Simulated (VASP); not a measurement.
# Atoms in TiC

Khamrabaevite (TiC) in the cubic space group Fm3̄m, a = 4.265 Å. Cell and atoms were relaxed with LDA in VASP.

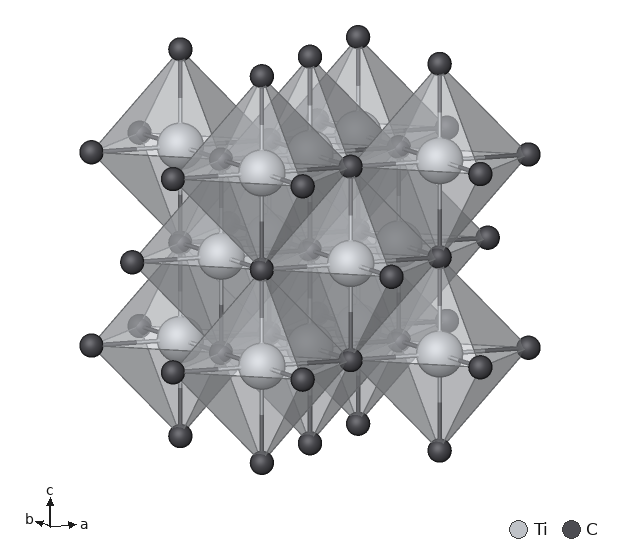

The Ti atoms sit inside the shaded polyhedra. Thin lines mark the conventional cell. Atoms beyond the cell are drawn where they complete the neighbours of those inside.

Around each Ti lie six C, at the corners of a regular octahedron, 2.13 Å away. The TiC₆ octahedra share edges and corners with one another. Each C is bound to six Ti. The bonds link all atoms into one three-dimensional net.

With 4 formula units in a cell of 77.6 Å³ the density is 5.13 g/cm³.

Run time: 44 s on 4 MPI ranks of Intel Xeon Platinum 8259CL at 2.50GHz (Skylake/Cascade Lake), shared host (VASP, cell relaxation, LDA, TiC, 2 atoms, k-mesh 18×18×18, cutoff 520 eV).
